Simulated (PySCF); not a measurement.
**Excited-state calculation of CH5FSSi**

System: CH5FSSi, SMILES F[SiH2]CS.
Method: TDDFT (BLYP)/aug-cc-pVDZ, RKS (PySCF 2.14.0).

The geometry comes from this level: PBE0-D4/def2-TZVP.

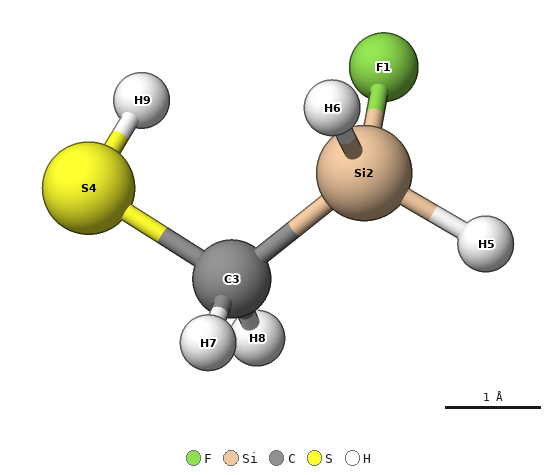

**Figure 1.** The input geometry (ball-and-stick view, seen at a tilt; atoms are numbered from 1 in the order of the input). Bond lengths as drawn: C–H 1.09 Å, C–S 1.81 Å, C–Si 1.86 Å, F–Si 1.60 Å, H–S 1.34 Å and H–Si 1.48 to 1.49 Å.

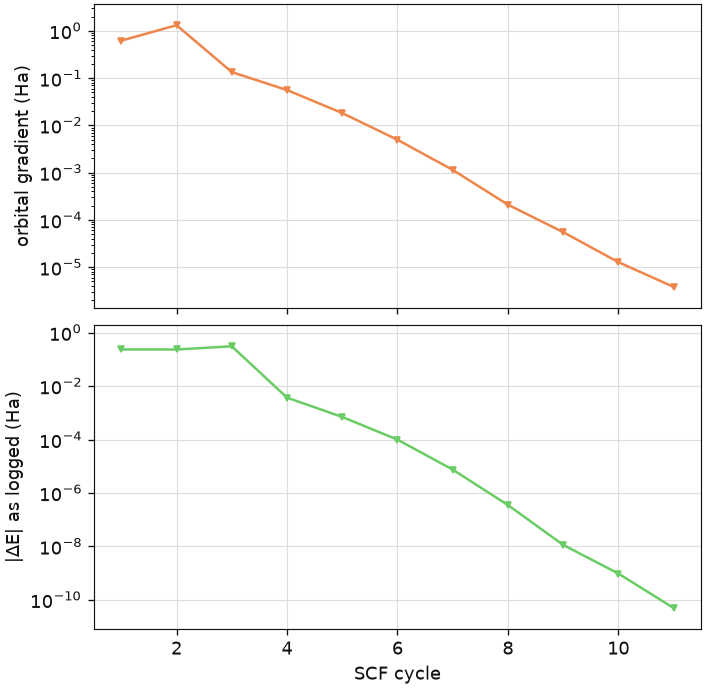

**Figure 2.** Convergence of the self-consistent field: orbital gradient and size of the energy change against the SCF cycle. The residual comes down, with one marked jump up, by a factor of about 2, at step 2.

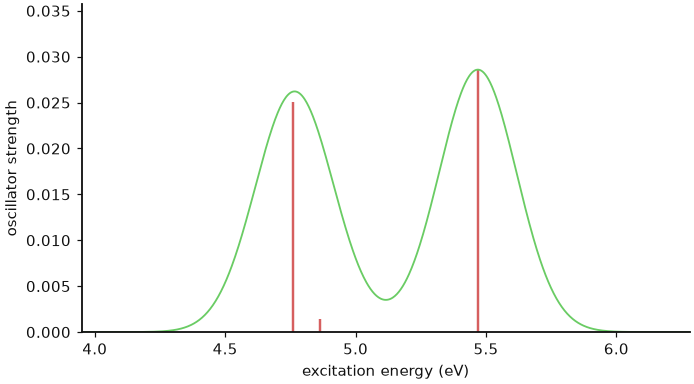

**Figure 3.** Computed excitations as sticks (degenerate states added up, dark ones marked on the axis), with a Gaussian envelope of 0.35 eV full width at half maximum, scaled to the tallest. Of the 3 states the lowest lies at 4.76 eV (f = 0.025); the strongest line is at 5.47 eV, or 227 nm (f = 0.029).

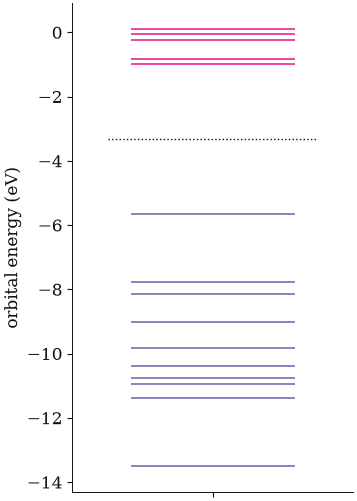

**Figure 4.** Orbital energies near the frontier; the dotted line parts filled from empty levels, and levels within 0.02 eV of each other stand side by side. Highest filled −5.65 eV, lowest empty −0.98 eV, 4.67 eV apart.

The input that produced these results follows, with the program's output.

**Input (run.py)**
```python
# F[SiH2]CS
from pyscf import gto, dft, tdscf

molecule = gto.Mole()
molecule.atom = 'input.xyz'
molecule.basis = 'aug-cc-pvdz'
molecule.spin = 0
molecule.max_memory = 1860
molecule.verbose = 4
molecule.build()

myscf = dft.RKS(molecule)
myscf.xc = 'blyp'
myscf.grids.level = 3
myscf.conv_tol = 1e-10
myscf.kernel()
if not myscf.converged:
    myscf = myscf.newton().run(myscf.mo_coeff, myscf.mo_occ)

energy = myscf.e_tot
print('Final energy', energy)

td = myscf.TDDFT()
td.nstates = 3
td.kernel()
td.analyze()
roots = td.e * 27.211386
osc = td.oscillator_strength()
print('state   eV      nm      f')
for i, (w, f) in enumerate(zip(roots, osc), 1):
    print('%3d %9.4f %8.1f %9.5f' % (i, w, 1239.842 / w, f))
```

**File input.xyz**
```
9

F     -1.203900     1.022400    -1.148300
Si     0.301800     0.797000    -0.644100
C      0.354600    -0.800100     0.313200
S     -0.845400    -0.782700     1.674000
H      1.162300     0.735300    -1.853000
H      0.674300     1.938000     0.222400
H      1.336700    -0.892800     0.786300
H      0.215400    -1.677900    -0.321900
H     -1.907300    -0.385700     0.954300
```

Launch command:
```bash
OMP_NUM_THREADS=1 python run.py
```

**Output**
```
PySCF version 2.14.0

[INPUT] num. atoms = 9
[INPUT] num. electrons = 50
[INPUT] charge = 0
[INPUT] spin (= nelec alpha-beta = 2S) = 0
[INPUT] symmetry False subgroup None
[INPUT] Mole.unit = angstrom
[INPUT] Symbol           X                Y                Z      unit          X                Y                Z       unit  Magmom
[INPUT]  1 F     -1.203900000000   1.022400000000  -1.148300000000 AA   -2.275041281364   1.932055989755  -2.169972508838 Bohr   0.0
[INPUT]  2 Si     0.301800000000   0.797000000000  -0.644100000000 AA    0.570319344394   1.506111721278  -1.217172596832 Bohr   0.0
[INPUT]  3 C      0.354600000000  -0.800100000000   0.313200000000 AA    0.670096883771  -1.511969872265   0.591862222214 Bohr   0.0
[INPUT]  4 S     -0.845400000000  -0.782700000000   1.674000000000 AA   -1.597574465707  -1.479088637697   3.163401532522 Bohr   0.0
[INPUT]  5 H      1.162300000000   0.735300000000  -1.853000000000 AA    2.196428674582   1.389515619393  -3.501662508819 Bohr   0.0
[INPUT]  6 H      0.674300000000   1.938000000000   0.222400000000 AA    1.274242325794   3.662289229407   0.420275090103 Bohr   0.0
[INPUT]  7 H      1.336700000000  -0.892800000000   0.786300000000 AA    2.525996910706  -1.687147484012   1.485891651746 Bohr   0.0
[INPUT]  8 H      0.215400000000  -1.677900000000  -0.321900000000 AA    0.407047007231  -3.170771464408  -0.608302839497 Bohr   0.0
[INPUT]  9 H     -1.907300000000  -0.385700000000   0.954300000000 AA   -3.604274637383  -0.728867366245   1.803365640672 Bohr   0.0

nuclear repulsion = 221.279946420041
number of shells = 57
number of NR pGTOs = 225
number of NR cGTOs = 145
basis = aug-cc-pvdz
ecp = {}

******** <class 'pyscf.dft.rks.RKS'> ********
method = RKS
initial guess = minao
damping factor = 0
level_shift factor = 0
DIIS = <class 'pyscf.scf.diis.CDIIS'>
diis_start_cycle = 1
diis_space = 8
diis_damp = 0
SCF conv_tol = 1e-10
SCF conv_tol_grad = None
SCF max_cycles = 50
direct_scf = True
direct_scf_tol = 1e-13
XC library pyscf.dft.libxc version 7.0.0
    S. Lehtola, C. Steigemann, M. J.T. Oliveira, and M. A.L. Marques.,  SoftwareX 7, 1–5 (2018)
XC functionals = blyp
    A. D. Becke.,  Phys. Rev. A 38, 3098 (1988)
    C. Lee, W. Yang, and R. G. Parr.,  Phys. Rev. B 37, 785 (1988)
    B. Miehlich, A. Savin, H. Stoll, and H. Preuss.,  Chem. Phys. Lett. 157, 200 (1989)
radial grids:
    Treutler-Ahlrichs [JCP 102, 346 (1995); DOI:10.1063/1.469408] (M4) radial grids

becke partition: Becke, JCP 88, 2547 (1988); DOI:10.1063/1.454033
pruning grids: <function nwchem_prune>
grids dens level: 3
symmetrized grids: False
atomic radii adjust function: <function treutler_atomic_radii_adjust>
small_rho_cutoff = 0
Set gradient conv threshold to 1e-05
Initial guess from minao.
tot grids = 115480
init E= -828.81588898791
  HOMO = -0.257231141643959  LUMO = -0.0586263103200695  gap/eV = 5.40431
cycle= 1 E= -828.58062691899  delta_E= 0.235  |g|= 0.622  |ddm|= 4.34
  HOMO = -0.16739701881785  LUMO = -0.0226520974345483  gap/eV = 3.93871
cycle= 2 E= -828.345288194501  delta_E= 0.235  |g|= 1.32  |ddm|= 1.65
  HOMO = -0.197095709227103  LUMO = -0.0353401504357027  gap/eV = 4.40159
cycle= 3 E= -828.654266999718  delta_E= -0.309  |g|= 0.134  |ddm|= 1.13
  HOMO = -0.21040348218595  LUMO = -0.0362348178020249  gap/eV = 4.73937
cycle= 4 E= -828.65796411849  delta_E= -0.0037  |g|= 0.0559  |ddm|= 0.247
  HOMO = -0.207869526611291  LUMO = -0.0357614522673861  gap/eV = 4.68330
cycle= 5 E= -828.658664184043  delta_E= -0.0007  |g|= 0.0182  |ddm|= 0.0805
  HOMO = -0.207026363195228  LUMO = -0.0361156913992087  gap/eV = 4.65072
cycle= 6 E= -828.658763506732  delta_E= -9.93e-05  |g|= 0.00495  |ddm|= 0.0238
  HOMO = -0.207605704521786  LUMO = -0.035989864719121  gap/eV = 4.66990
cycle= 7 E= -828.658771012211  delta_E= -7.51e-06  |g|= 0.00114  |ddm|= 0.00645
  HOMO = -0.207511811549996  LUMO = -0.0359674291476315  gap/eV = 4.66796
cycle= 8 E= -828.658771366678  delta_E= -3.54e-07  |g|= 0.000209  |ddm|= 0.00146
  HOMO = -0.207496274530299  LUMO = -0.0359771551408716  gap/eV = 4.66727
cycle= 9 E= -828.658771378077  delta_E= -1.14e-08  |g|= 5.49e-05  |ddm|= 0.000352
  HOMO = -0.207501203997442  LUMO = -0.035978886547789  gap/eV = 4.66736
cycle= 10 E= -828.658771379043  delta_E= -9.66e-10  |g|= 1.27e-05  |ddm|= 9.42e-05
  HOMO = -0.207501420734225  LUMO = -0.0359784328483963  gap/eV = 4.66738
cycle= 11 E= -828.658771379093  delta_E= -4.96e-11  |g|= 3.8e-06  |ddm|= 2.22e-05
  HOMO = -0.207501719895896  LUMO = -0.0359785776241912  gap/eV = 4.66738
Extra cycle  E= -828.658771379093  delta_E=    0  |g|= 6.49e-06  |ddm|= 1.13e-05
converged SCF energy = -828.658771379093
Final energy -828.6587713790925

******** <class 'pyscf.tdscf.rks.CasidaTDDFT'> for <class 'pyscf.dft.rks.RKS'> ********
nstates = 3 singlet
deg_eia_thresh = 1.000e-03
wfnsym = None
conv_tol = 1e-05
eigh lindep = 1e-12
eigh level_shift = 0
eigh max_cycle = 100

Excitation energies (eV)
[4.76177945 4.86372159 5.46886558]

** Singlet excitation energies and oscillator strengths **
      25 -> 26        0.69382
      25 -> 27        0.11519
      25 -> 26        0.11010
      25 -> 27       -0.69472
      25 -> 28       -0.69725

** Transition electric dipole moments (AU) **
state          X           Y           Z        Dip. S.      Osc.
  1        -0.1101     -0.4064      0.1946      0.2151      0.0251
  2         0.0993      0.0423      0.0072      0.0117      0.0014
  3         0.2221      0.3695     -0.1659      0.2134      0.0286

** Transition velocity dipole moments (imaginary part, AU) **
state          X           Y           Z        Dip. S.      Osc.
  1        -0.0196     -0.0715      0.0336      0.0066      0.0252
  2         0.0182      0.0070      0.0022      0.0004      0.0014
  3         0.0454      0.0733     -0.0339      0.0086      0.0285

** Transition magnetic dipole moments (imaginary part, AU) **
state          X           Y           Z
  1        -0.0959      0.1103      0.0560
  2         0.4437     -0.2096      0.5210
  3        -0.0594     -0.1038     -0.2065
state   eV      nm      f
  1    4.7618    260.4   0.02510
  2    4.8637    254.9   0.00140
  3    5.4689    226.7   0.02859
```

**Key numbers**

- outcome: converged
- total energy: −828.658771 hartree
- basis functions: 145
- HOMO: −5.65 eV
- LUMO: −0.98 eV
- dipole moment: 1.62 D
- lowest excitation: 4.76 eV
- hardware: 1 thread of Arm Neoverse V2, 24 GiB of memory available, shared host
- wall time: 1.9 min
- peak memory: 1.1 GiB
